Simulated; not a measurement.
**BeAs+ (singlet): PBE, BLYP, r2SCAN, B97M-V, PBE0, B3LYP, wB97M-V, B2PLYP over vertical gaps between states, def2-QZVPP**

How well do these functionals follow the top wave-function level for BeAs+ (singlet) over vertical gaps between states?

Program: an electronic-structure code, Gaussian basis. Level of theory: def2-QZVPP, all electrons in the functionals, frozen cores in the correlation of double hybrids and RPA. These are calculated values, not measurements.

Plan: PBE, BLYP, r2SCAN, B97M-V, PBE0, B3LYP, wB97M-V, B2PLYP, at charge 1, singlet; charge 1, triplet.

4 further runs of the same task are left out: 4 set aside as unsound or not needed.

## (1) The system

The geometry is a PBE0/def2-TZVP stationary point (not a proven minimum). No spin-orbit coupling is included. The filled d shell of As may be among the frozen orbitals whatever the setting's name suggests; the logs give the count.

2 atoms, charge 1, spin multiplicity 1.

Atoms are counted from 1 here; the program's logs count them from 0.

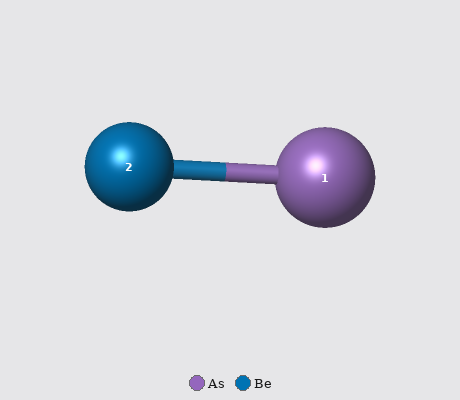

The structure; arsenic purple, beryllium blue; atoms are numbered from 1 in the order of the file.

No dispersion term is added; B97M-V, wB97M-V hold VV10 nonlocal correlation. B3LYP takes the VWN-RPA correlation.

The geometry shown and the zero of energy belong to the point charge 1, singlet. The yardstick, RCCSD(T), and other wave-function levels (R restricted, U unrestricted, valence and pair active spaces) come from earlier runs.

## (2) PBE, charge 1, singlet

Input file in.yaml:

```yaml
crystal:
  periodic: [false, false, false]
  atoms:
    - {symbol: As, position_ang: [0.000000, 0.000000, 0.000000]}
    - {symbol: Be, position_ang: [0.000000, 0.000000, 2.103700]}
basis:
  gaussian: {orbitals: "def2-QZVPP.json"}
total_charge: 1
magnetization: {spin_polarized: true, initial_magnetization: 0}
hamiltonian: {xc: {name: PBE}}
output: {orbitals: {seedname: orbitals}}
```

Run with:

```sh
> dft run in.yaml --threads 1 --pin off --events-out ev --progress --plain --max-ram 2393MiB
```

Log:

```text
Functional definition: PBE
  name "PBE"
  cite "Perdew, Burke & Ernzerhof, Phys. Rev. Lett. 77, 3865 (1996) doi:10.1103/PhysRevLett.77.3865"
  parent pbe
  parameter kappa = 0.804
  parameter beta = 0.06672455060314922
  exchange = pbe_x(kappa = kappa, mu = beta*pi^2/3)
  correlation = pbe_c(beta = beta)
651 factors; their error is unknown
mean field evaluation 1: about -61218.8284 eV, gradient 2.0e1 eV
mean field evaluation 2: about -61191.1645 eV, gradient 5.8e1 eV
mean field evaluation 4: about -61221.8337 eV, gradient 8.9e0 eV
mean field evaluation 8: about -61222.3646 eV, gradient 4.1e0 eV
mean field evaluation 16: about -61223.0278 eV, gradient 2.7e0 eV
mean field evaluation 32: about -61223.1622 eV, gradient 4.8e0 eV
mean field evaluation 64: about -61220.1752 eV, gradient 1.1e1 eV
mean field evaluation 96: about -61223.0576 eV, gradient 5.2e0 eV
mean field -61223.31201092 eV, -2249.9152177499 hartree, gradient 5.7e-6 eV, S^2 1.005892; 9 other end points of the search recorded, 0 dependent functions left out
reference -61223.31204952 eV, -2249.9152191686 hartree; 18, 18 occupied and 107, 107 virtual orbitals, 651 factors
Total energy: -61223.31204952 eV, -2249.9152191686 hartree
```

Wall time 32 s (1 thread of Arm Neoverse N1, shared host).

From the report: ⟨S²⟩ of the determinant 1.006 (pure singlet: 0.00). The determinant is far from a pure spin state, so its energy mixes those of several spin states (harmless only where they are near-degenerate, as at dissociation).

## (3) PBE, charge 1, triplet

in.yaml: that of step 2 with these lines changed.

```diff
@@ -8,3 +8,3 @@
 total_charge: 1
-magnetization: {spin_polarized: true, initial_magnetization: 0}
+magnetization: {spin_polarized: true, initial_magnetization: 2}
 hamiltonian: {xc: {name: PBE}}
```

Launched as before.

Log:

```text
Functional definition: PBE
  name "PBE"
  cite "Perdew, Burke & Ernzerhof, Phys. Rev. Lett. 77, 3865 (1996) doi:10.1103/PhysRevLett.77.3865"
  parent pbe
  parameter kappa = 0.804
  parameter beta = 0.06672455060314922
  exchange = pbe_x(kappa = kappa, mu = beta*pi^2/3)
  correlation = pbe_c(beta = beta)
651 factors; their error is unknown
mean field evaluation 1: about -61220.2116 eV, gradient 1.9e1 eV
mean field evaluation 2: about -61193.0696 eV, gradient 5.8e1 eV
mean field evaluation 4: about -61223.4034 eV, gradient 5.2e0 eV
mean field evaluation 8: about -61223.5857 eV, gradient 8.1e-2 eV
mean field evaluation 16: about -61223.5857 eV, gradient 4.9e-5 eV
mean field evaluation 32: about -61223.2266 eV, gradient 2.2e0 eV
mean field -61223.58567856 eV, -2249.9252748501 hartree, gradient 4.9e-5 eV, S^2 2.005391; 5 other end points of the search recorded, 0 dependent functions left out
reference -61223.58571870 eV, -2249.9252763255 hartree; 19, 17 occupied and 106, 108 virtual orbitals, 651 factors
Total energy: -61223.58571870 eV, -2249.9252763255 hartree
```

Wall time 12 s (1 thread of Arm Neoverse N1, shared host).

From the report: ⟨S²⟩ of the determinant 2.005 (pure triplet: 2.00).

From charge 1, singlet: -0.274 eV.

## (4) BLYP, charge 1, singlet

in.yaml: that of step 3 with these lines changed.

```diff
@@ -8,4 +8,3 @@
 total_charge: 1
-magnetization: {spin_polarized: true, initial_magnetization: 2}
-hamiltonian: {xc: {name: PBE}}
-output: {orbitals: {seedname: orbitals}}
+magnetization: {spin_polarized: true, initial_magnetization: 0}
+hamiltonian: {xc: {name: BLYP}}
```

The command is unchanged.

Log, cut to the lines that bear on the results:

```text
Functional definition: BLYP
  name "BLYP"
  cite "Becke, Phys. Rev. A 38, 3098 (1988) doi:10.1103/PhysRevA.38.3098"
  cite "Lee, Yang & Parr, Phys. Rev. B 37, 785 (1988) doi:10.1103/PhysRevB.37.785"
[...]
651 factors; their error is unknown
[...]
mean field -61234.82052615 eV, -2250.3381478839 hartree, gradient 1.9e-5 eV, S^2 1.004123; 9 other end points of the search recorded, 0 dependent functions left out
reference -61234.82078429 eV, -2250.3381573703 hartree; 18, 18 occupied and 107, 107 virtual orbitals, 651 factors
Total energy: -61234.82078429 eV, -2250.3381573703 hartree
```

It took 32 s on 1 thread of Arm Neoverse N1, shared host.

From the report: ⟨S²⟩ of the determinant 1.004 (pure singlet: 0.00). The determinant is far from a pure spin state, so its energy mixes those of several spin states (harmless only where they are near-degenerate, as at dissociation).

## (5) BLYP, charge 1, triplet

in.yaml: that of step 4 with these lines changed.

```diff
@@ -8,3 +8,3 @@
 total_charge: 1
-magnetization: {spin_polarized: true, initial_magnetization: 0}
+magnetization: {spin_polarized: true, initial_magnetization: 2}
 hamiltonian: {xc: {name: BLYP}}
```

Launched as before.

Log:

```text
Functional definition: BLYP
  name "BLYP"
  cite "Becke, Phys. Rev. A 38, 3098 (1988) doi:10.1103/PhysRevA.38.3098"
  cite "Lee, Yang & Parr, Phys. Rev. B 37, 785 (1988) doi:10.1103/PhysRevB.37.785"
  parameter beta = 0.0042
  parameter a = 0.04918
  parameter b = 0.132
  parameter c = 0.2533
  parameter d = 0.349
  exchange = b88_x(beta = beta)
  correlation = lyp_c(a = a, b = b, c = c, d = d)
651 factors; their error is unknown
mean field evaluation 1: about -61231.2807 eV, gradient 2.0e1 eV
mean field evaluation 2: about -61197.1008 eV, gradient 6.2e1 eV
mean field evaluation 4: about -61234.7746 eV, gradient 5.8e0 eV
mean field evaluation 8: about -61235.0275 eV, gradient 3.9e-2 eV
mean field evaluation 16: about -61235.0238 eV, gradient 3.3e-5 eV
mean field evaluation 32: about -61234.7880 eV, gradient 2.3e0 eV
mean field -61235.02377653 eV, -2250.3456171976 hartree, gradient 3.3e-6 eV, S^2 2.004068; 5 other end points of the search recorded, 0 dependent functions left out
reference -61235.02403561 eV, -2250.3456267185 hartree; 19, 17 occupied and 106, 108 virtual orbitals, 651 factors
Total energy: -61235.02403561 eV, -2250.3456267185 hartree
```

Wall time 11 s (1 thread of Arm Neoverse N1, shared host).

From the report: ⟨S²⟩ of the determinant 2.004 (pure triplet: 2.00).

From charge 1, singlet: -0.203 eV.

## (6) r2SCAN, charge 1, singlet

in.yaml: that of step 5 with these lines changed.

```diff
@@ -8,3 +8,3 @@
 total_charge: 1
-magnetization: {spin_polarized: true, initial_magnetization: 2}
-hamiltonian: {xc: {name: BLYP}}
+magnetization: {spin_polarized: true, initial_magnetization: 0}
+hamiltonian: {xc: {name: r2SCAN}}
```

The command is unchanged.

Log, cut to the lines that bear on the results:

```text
Functional definition: r2SCAN
  name "r2SCAN"
  cite "Furness, Kaplan, Ning, Perdew & Sun, J. Phys. Chem. Lett. 11, 8208 (2020) doi:10.1021/acs.jpclett.0c02405"
  cite "Furness, Kaplan, Ning, Perdew & Sun, J. Phys. Chem. Lett. 11, 9248 (2020) doi:10.1021/acs.jpclett.0c03077"
  parent r2scan
[...]
651 factors; their error is unknown
[...]
mean field -61232.71538802 eV, -2250.2607854847 hartree, gradient 9.7e-6 eV, S^2 1.012929; 7 other end points of the search recorded, 0 dependent functions left out
reference -61232.71540300 eV, -2250.2607860351 hartree; 18, 18 occupied and 107, 107 virtual orbitals, 651 factors
Total energy: -61232.71540300 eV, -2250.2607860351 hartree
```

Run time: 62 s. Hardware: 1 thread of Arm Neoverse N1, shared host; peak memory 0.26 GiB.

From the report: ⟨S²⟩ of the determinant 1.013 (pure singlet: 0.00). The determinant is far from a pure spin state, so its energy mixes those of several spin states (harmless only where they are near-degenerate, as at dissociation).

## (7) r2SCAN, charge 1, triplet

in.yaml: that of step 6 with these lines changed.

```diff
@@ -8,3 +8,3 @@
 total_charge: 1
-magnetization: {spin_polarized: true, initial_magnetization: 0}
+magnetization: {spin_polarized: true, initial_magnetization: 2}
 hamiltonian: {xc: {name: r2SCAN}}
```

The command is unchanged.

Log:

```text
Functional definition: r2SCAN
  name "r2SCAN"
  cite "Furness, Kaplan, Ning, Perdew & Sun, J. Phys. Chem. Lett. 11, 8208 (2020) doi:10.1021/acs.jpclett.0c02405"
  cite "Furness, Kaplan, Ning, Perdew & Sun, J. Phys. Chem. Lett. 11, 9248 (2020) doi:10.1021/acs.jpclett.0c03077"
  parent r2scan
  parameter k0 = 0.174
  parameter k1 = 0.065
  parameter a1 = 4.9479
  exchange = r2scan_x(k0 = k0, k1 = k1, a1 = a1)
  correlation = r2scan_c
651 factors; their error is unknown
mean field evaluation 1: about -61230.0136 eV, gradient 1.9e1 eV
mean field evaluation 2: about -61220.5000 eV, gradient 4.3e1 eV
mean field evaluation 4: about -61232.9083 eV, gradient 3.0e0 eV
mean field evaluation 8: about -61232.9514 eV, gradient 9.1e-2 eV
mean field evaluation 16: about -61232.9516 eV, gradient 5.1e-4 eV
mean field -61232.95159651 eV, -2250.2694659866 hartree, gradient 2.3e-5 eV, S^2 2.007835; 2 other end points of the search recorded, 0 dependent functions left out
reference -61232.95161164 eV, -2250.2694665423 hartree; 19, 17 occupied and 106, 108 virtual orbitals, 651 factors
Total energy: -61232.95161164 eV, -2250.2694665423 hartree
```

Wall time 14 s (1 thread of Arm Neoverse N1, shared host).

From the report: ⟨S²⟩ of the determinant 2.008 (pure triplet: 2.00).

From charge 1, singlet: -0.236 eV.

## (8) B97M-V, charge 1, singlet

in.yaml: that of step 7 with these lines changed.

```diff
@@ -8,3 +8,3 @@
 total_charge: 1
-magnetization: {spin_polarized: true, initial_magnetization: 2}
-hamiltonian: {xc: {name: r2SCAN}}
+magnetization: {spin_polarized: true, initial_magnetization: 0}
+hamiltonian: {xc: {name: B97M-V}}
```

The command is unchanged.

Log, cut to the lines that bear on the results:

```text
Functional definition: B97M-V
  name "B97M-V"
  cite "Mardirossian & Head-Gordon, J. Chem. Phys. 142, 074111 (2015) doi:10.1063/1.4907719"
  cite "Becke, J. Chem. Phys. 107, 8554 (1997) doi:10.1063/1.475007"
  cite "Vydrov & Van Voorhis, J. Chem. Phys. 133, 244103 (2010) doi:10.1063/1.3521275"
  # Of w^i u^j: cxij and so on, Table III.
[...]
  gx(w, u) = cx00 + cx01*u + cx02*u^2 + (cx10 + cx11*u)*w
  gss(w, u) = css00 + css02*u^2 + css10*w + (css32*w^3 + css42*w^4)*u^2
  gos(w, u) = cos00 + cos01*u + cos03*u^3 + cos10*w + cos32*w^3*u^2
[...]
      + integral(e_c_pw_mod_opposite_spin*gos(b97_w_opposite, b97_u_opposite)) + vv10(b, c)
651 factors; their error is unknown
[...]
mean field -61222.48668214 eV, -2249.8848874768 hartree, gradient 7.0e-5 eV, S^2 1.007947; 8 other end points of the search recorded, 0 dependent functions left out
reference -61222.48673772 eV, -2249.8848895193 hartree; 18, 18 occupied and 107, 107 virtual orbitals, 651 factors
Total energy: -61222.48673772 eV, -2249.8848895193 hartree
```

Run time: 1.9 min. Hardware: 1 thread of Arm Neoverse N1, shared host; peak memory 0.31 GiB.

From the report: ⟨S²⟩ of the determinant 1.008 (pure singlet: 0.00). The determinant is far from a pure spin state, so its energy mixes those of several spin states (harmless only where they are near-degenerate, as at dissociation).

## (9) B97M-V, charge 1, triplet

in.yaml: that of step 8 with these lines changed.

```diff
@@ -8,3 +8,3 @@
 total_charge: 1
-magnetization: {spin_polarized: true, initial_magnetization: 0}
+magnetization: {spin_polarized: true, initial_magnetization: 2}
 hamiltonian: {xc: {name: B97M-V}}
```

Same command.

Log, cut to the lines that bear on the results:

```text
Functional definition: B97M-V
  name "B97M-V"
  cite "Mardirossian & Head-Gordon, J. Chem. Phys. 142, 074111 (2015) doi:10.1063/1.4907719"
  cite "Becke, J. Chem. Phys. 107, 8554 (1997) doi:10.1063/1.475007"
  cite "Vydrov & Van Voorhis, J. Chem. Phys. 133, 244103 (2010) doi:10.1063/1.3521275"
  # Of w^i u^j: cxij and so on, Table III.
[...]
  gx(w, u) = cx00 + cx01*u + cx02*u^2 + (cx10 + cx11*u)*w
  gss(w, u) = css00 + css02*u^2 + css10*w + (css32*w^3 + css42*w^4)*u^2
  gos(w, u) = cos00 + cos01*u + cos03*u^3 + cos10*w + cos32*w^3*u^2
[...]
      + integral(e_c_pw_mod_opposite_spin*gos(b97_w_opposite, b97_u_opposite)) + vv10(b, c)
651 factors; their error is unknown
[...]
mean field -61222.77425271 eV, -2249.8954555002 hartree, gradient 3.8e-5 eV, S^2 2.005041; 2 other end points of the search recorded, 0 dependent functions left out
reference -61222.77431004 eV, -2249.8954576072 hartree; 19, 17 occupied and 106, 108 virtual orbitals, 651 factors
Total energy: -61222.77431004 eV, -2249.8954576072 hartree
```

It took 17 s on 1 thread of Arm Neoverse N1, shared host; peak memory 0.25 GiB.

From the report: ⟨S²⟩ of the determinant 2.005 (pure triplet: 2.00).

From charge 1, singlet: -0.288 eV.

## (10) PBE0, charge 1, singlet

in.yaml: that of step 9 with these lines changed.

```diff
@@ -8,3 +8,4 @@
 total_charge: 1
-magnetization: {spin_polarized: true, initial_magnetization: 2}
-hamiltonian: {xc: {name: B97M-V}}
+magnetization: {spin_polarized: true, initial_magnetization: 0}
+hamiltonian: {xc: {name: PBE0}}
+output: {orbitals: {seedname: orbitals}}
```

Same command.

Log:

```text
Functional definition: PBE0
  name "PBE0"
  cite "Adamo & Barone, J. Chem. Phys. 110, 6158 (1999) doi:10.1063/1.478522"
  cite "Perdew, Burke & Ernzerhof, Phys. Rev. Lett. 77, 3865 (1996) doi:10.1103/PhysRevLett.77.3865"
  parent pbe
  parameter a = 0.25
  parameter kappa = 0.804
  parameter beta = 0.06672455060314922
  exchange = (1 - a)*pbe_x(kappa = kappa, mu = beta*pi^2/3) + a*exact_x
  correlation = pbe_c(beta = beta)
720 factors; their error is unknown
mean field evaluation 1: about -61221.7407 eV, gradient 1.7e1 eV
mean field evaluation 2: about -61215.4351 eV, gradient 3.5e1 eV
mean field evaluation 4: about -61224.0079 eV, gradient 1.6e0 eV
mean field evaluation 8: about -61224.0180 eV, gradient 5.8e-2 eV
mean field evaluation 16: about -61224.1570 eV, gradient 1.6e-5 eV
mean field evaluation 32: about -61224.1570 eV, gradient 1.2e-1 eV
mean field -61225.09488403 eV, -2249.9807371284 hartree, gradient 2.7e-5 eV, S^2 1.008324; 5 other end points of the search recorded, 0 dependent functions left out
reference -61225.09491273 eV, -2249.9807381830 hartree; 18, 18 occupied and 107, 107 virtual orbitals, 720 factors
Total energy: -61225.09491273 eV, -2249.9807381830 hartree
```

Run time: 31 s. Hardware: 1 thread of Arm Neoverse N1, shared host; peak memory 0.29 GiB.

From the report: ⟨S²⟩ of the determinant 1.008 (pure singlet: 0.00). The determinant is far from a pure spin state, so its energy mixes those of several spin states (harmless only where they are near-degenerate, as at dissociation).

## (11) PBE0, charge 1, triplet

in.yaml: that of step 10 with these lines changed.

```diff
@@ -8,3 +8,3 @@
 total_charge: 1
-magnetization: {spin_polarized: true, initial_magnetization: 0}
+magnetization: {spin_polarized: true, initial_magnetization: 2}
 hamiltonian: {xc: {name: PBE0}}
```

Same command.

Log:

```text
Functional definition: PBE0
  name "PBE0"
  cite "Adamo & Barone, J. Chem. Phys. 110, 6158 (1999) doi:10.1063/1.478522"
  cite "Perdew, Burke & Ernzerhof, Phys. Rev. Lett. 77, 3865 (1996) doi:10.1103/PhysRevLett.77.3865"
  parent pbe
  parameter a = 0.25
  parameter kappa = 0.804
  parameter beta = 0.06672455060314922
  exchange = (1 - a)*pbe_x(kappa = kappa, mu = beta*pi^2/3) + a*exact_x
  correlation = pbe_c(beta = beta)
720 factors; their error is unknown
mean field evaluation 1: about -61223.0960 eV, gradient 1.7e1 eV
mean field evaluation 2: about -61218.8107 eV, gradient 3.2e1 eV
mean field evaluation 4: about -61225.2400 eV, gradient 1.3e0 eV
mean field evaluation 8: about -61225.3858 eV, gradient 2.0e-2 eV
mean field evaluation 16: about -61225.3858 eV, gradient 2.4e-5 eV
mean field -61225.38583393 eV, -2249.9914293400 hartree, gradient 2.4e-5 eV, S^2 2.007335; 2 other end points of the search recorded, 0 dependent functions left out
reference -61225.38586381 eV, -2249.9914304380 hartree; 19, 17 occupied and 106, 108 virtual orbitals, 720 factors
Total energy: -61225.38586381 eV, -2249.9914304380 hartree
```

Run time: 7 s. Hardware: 1 thread of Arm Neoverse N1, shared host.

From the report: ⟨S²⟩ of the determinant 2.007 (pure triplet: 2.00).

From charge 1, singlet: -0.291 eV.

## (12) B3LYP, charge 1, singlet

in.yaml: that of step 11 with these lines changed.

```diff
@@ -8,4 +8,3 @@
 total_charge: 1
-magnetization: {spin_polarized: true, initial_magnetization: 2}
-hamiltonian: {xc: {name: PBE0}}
-output: {orbitals: {seedname: orbitals}}
+magnetization: {spin_polarized: true, initial_magnetization: 0}
+hamiltonian: {xc: {name: B3LYP}}
```

Launched as before.

Log, cut to the lines that bear on the results:

```text
Functional definition: B3LYP
  name "B3LYP"
  cite "Stephens, Devlin, Chabalowski & Frisch, J. Phys. Chem. 98, 11623 (1994) doi:10.1021/j100096a001"
  cite "Becke, Phys. Rev. A 38, 3098 (1988) doi:10.1103/PhysRevA.38.3098"
  cite "Lee, Yang & Parr, Phys. Rev. B 37, 785 (1988) doi:10.1103/PhysRevB.37.785"
  cite "Vosko, Wilk & Nusair, Can. J. Phys. 58, 1200 (1980) doi:10.1139/p80-159"
[...]
693 factors; their error is unknown
[...]
mean field -61234.58944442 eV, -2250.3296557870 hartree, gradient 2.1e-5 eV, S^2 1.005455; 7 other end points of the search recorded, 0 dependent functions left out
reference -61234.58963882 eV, -2250.3296629311 hartree; 18, 18 occupied and 107, 107 virtual orbitals, 693 factors
Total energy: -61234.58963882 eV, -2250.3296629311 hartree
```

It took 32 s on 1 thread of Arm Neoverse N1, shared host; peak memory 0.28 GiB.

From the report: ⟨S²⟩ of the determinant 1.005 (pure singlet: 0.00). The determinant is far from a pure spin state, so its energy mixes those of several spin states (harmless only where they are near-degenerate, as at dissociation).

## (13) B3LYP, charge 1, triplet

in.yaml: that of step 12 with these lines changed.

```diff
@@ -8,3 +8,3 @@
 total_charge: 1
-magnetization: {spin_polarized: true, initial_magnetization: 0}
+magnetization: {spin_polarized: true, initial_magnetization: 2}
 hamiltonian: {xc: {name: B3LYP}}
```

Launched as before.

Log, cut to the lines that bear on the results:

```text
Functional definition: B3LYP
  name "B3LYP"
  cite "Stephens, Devlin, Chabalowski & Frisch, J. Phys. Chem. 98, 11623 (1994) doi:10.1021/j100096a001"
  cite "Becke, Phys. Rev. A 38, 3098 (1988) doi:10.1103/PhysRevA.38.3098"
  cite "Lee, Yang & Parr, Phys. Rev. B 37, 785 (1988) doi:10.1103/PhysRevB.37.785"
  cite "Vosko, Wilk & Nusair, Can. J. Phys. 58, 1200 (1980) doi:10.1139/p80-159"
[...]
693 factors; their error is unknown
[...]
mean field -61234.81545752 eV, -2250.3379616152 hartree, gradient 6.4e-5 eV, S^2 2.005594; 2 other end points of the search recorded, 0 dependent functions left out
reference -61234.81565262 eV, -2250.3379687848 hartree; 19, 17 occupied and 106, 108 virtual orbitals, 693 factors
Total energy: -61234.81565262 eV, -2250.3379687848 hartree
```

Wall time 8 s (1 thread of Arm Neoverse N1, shared host).

From the report: ⟨S²⟩ of the determinant 2.006 (pure triplet: 2.00).

From charge 1, singlet: -0.226 eV.

## (14) wB97M-V, charge 1, singlet

in.yaml: that of step 13 with these lines changed.

```diff
@@ -8,3 +8,4 @@
 total_charge: 1
-magnetization: {spin_polarized: true, initial_magnetization: 2}
-hamiltonian: {xc: {name: B3LYP}}
+magnetization: {spin_polarized: true, initial_magnetization: 0}
+hamiltonian: {xc: {name: wB97M-V}}
+output: {orbitals: {seedname: orbitals}}
```

Launched as before.

Log, cut to the lines that bear on the results:

```text
Functional definition: wB97M-V
  name "wB97M-V"
  cite "Mardirossian & Head-Gordon, J. Chem. Phys. 144, 214110 (2016) doi:10.1063/1.4952647"
  cite "Becke, J. Chem. Phys. 107, 8554 (1997) doi:10.1063/1.475007"
  cite "Vydrov & Van Voorhis, J. Chem. Phys. 133, 244103 (2010) doi:10.1063/1.3521275"
  # Of w^i u^j: cxij and so on, Table III.
[...]
  gx(w, u) = 1 - cx + cx01*u + cx10*w
  gss(w, u) = css00 + css04*u^4 + css10*w + css20*w^2 + css43*w^4*u^3
  gos(w, u) = cos00 + cos10*w + (cos20 + cos21*u)*w^2 + (cos60 + cos61*u)*w^6
[...]
      + integral(e_c_pw_mod_opposite_spin*gos(b97_w_opposite, b97_u_opposite)) + vv10(b, c)
683 factors; their error is unknown
153 factors; integrals over basis functions are off by at most 3.3e-5 eV
[...]
mean field -61229.67855441 eV, -2250.1491839079 hartree, gradient 1.7e-5 eV, S^2 1.004382; 4 other end points of the search recorded, 0 dependent functions left out
reference -61229.67859740 eV, -2250.1491854878 hartree; 18, 18 occupied and 107, 107 virtual orbitals, 683 factors
Total energy: -61229.67859740 eV, -2250.1491854878 hartree
```

Run time: 47 s. Hardware: 1 thread of Arm Neoverse N1, shared host; peak memory 0.34 GiB.

From the report: ⟨S²⟩ of the determinant 1.004 (pure singlet: 0.00). The determinant is far from a pure spin state, so its energy mixes those of several spin states (harmless only where they are near-degenerate, as at dissociation).

(Part 1 of 2 ends here.)
